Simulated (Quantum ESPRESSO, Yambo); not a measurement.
CaS (Oldhamite), treated twice.

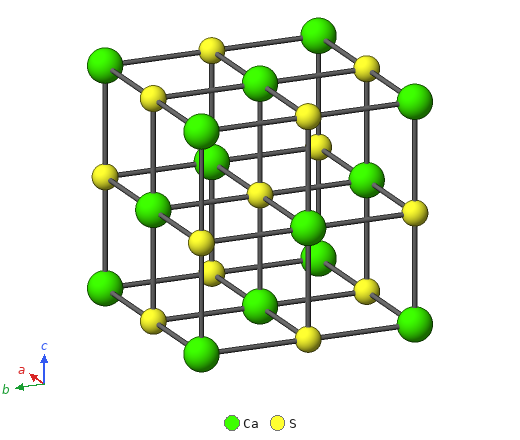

The structure (calcium green, sulfur yellow). Some periodic images of atoms are drawn too.

The database entry behind the starting cell differs from later determinations by our own check (0.1 to 0.3 % short, probably kX units), so it need not match the best structure at ambient conditions.

```
Ca S
1.0
     0.00000    2.84300    2.84300
     2.84300    0.00000    2.84300
     2.84300    2.84300    0.00000
Ca S
1 1
Direct
  0.00000 0.00000 0.00000
  0.50000 0.50000 0.50000
```

The cell and positions come from the Crystallography Open Database and are kept as given unless a step says otherwise.

The first (Yambo, G0W0 on PBE, norm-conserving files, 4×4×4 mesh, 112 bands, screening to 163.3 eV, Godby-Needs plasmon pole) moved the gap on the mesh from 2.35 eV to 4.24 eV.

**Question.** What gap does the second give (Yambo, evGW0 on PBE, norm-conserving files, 4×4×4 mesh, 112 bands, screening to 163.3 eV, Godby-Needs plasmon pole, carried to self-consistency)?

4.45 eV, that is +0.22 eV from the first. Updating the levels in G widens the gap a little.

The 4×4×4 mesh is coarse for this cell, which bears on the long-range parts of exchange and screening.

Wall times in the study that this comes from, which may hold more runs than are used here (PBE, CaS, 2 atoms, cutoff 56 Ry), all on 4 MPI ranks of Intel Xeon Platinum 8259CL at 2.50GHz (Skylake/Cascade Lake), shared host:

| program | run | k-mesh | bands | wall time |
| --- | --- | --- | --- | --- |
| Quantum ESPRESSO's pw.x | SCF | 6×6×6 | – | 5.3 s |
| Quantum ESPRESSO's pw.x | states at fixed density | 4×4×4 | 112 | 5.6 s |

Each time is that of one step. Some steps read the files of earlier runs, which need not all be listed here.

[Paths, hosts, dates, memory and timing lines, banners, echoed tables and standing remarks are left out of the program output.]

[Logs are printed without paths, hosts, clocks, repeated set-up lines and the standing remarks that a program may print on its own settings, such as how far it seeks lower states.]

[Runs of the session that timed out or met a known fault of the program may be left out.]

[Hosts, paths, dates, database ids (printed as entryN), source tags and the programs' standing remarks are cut or masked in the printed files.]

[This study's Quantum ESPRESSO runs used version 7.5.]
